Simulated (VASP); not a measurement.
# Density of states of InAgTe₂

InAgTe₂ (space group I4̄2d, No. 122), with a = 6.512 Å and c = 12.819 Å. An r²SCAN calculation by VASP (7 × 7 × 7 k-points). The cell was relaxed with r²SCAN. Zero is the top of the valence band.

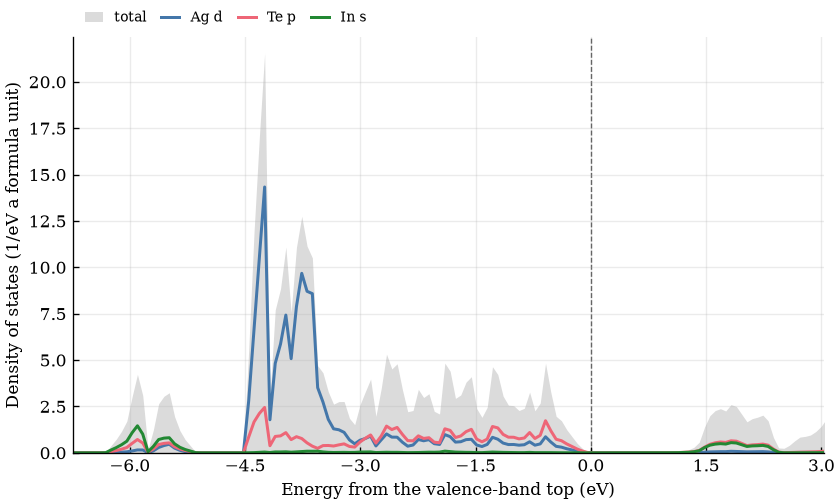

A gap of 0.53 eV parts the filled from the empty states on this mesh. From about −4.5 eV up to zero the filled states follow one another without a break and hold 20 electrons a formula unit; taken together they are mainly Ag d (about 45 %). The uppermost eV alone is a mix of Te p (35 %) and Ag d (20 %). Below them, between −6.2 and −5.2 eV, lie states for 2 electrons. The run's other 14 electrons a formula unit lie deeper. Gaps from r²SCAN tend to be too small. Just above the gap the states are so sparse that the curve seems empty up to about 1.3 eV. The curves by orbital and the shares of the total count only what lies inside spheres round the atoms; the rest lies between them. No spin–orbit coupling is included, which for Te and In changes the states noticeably.

Cost of the run (VASP, SCF and DOS, r2SCAN, InAgTe2, 8 atoms, k-mesh 7×7×7, cutoff 400 eV): 18 min of wall time on 4 MPI ranks of AMD EPYC 7R43 (Zen 3), shared host.
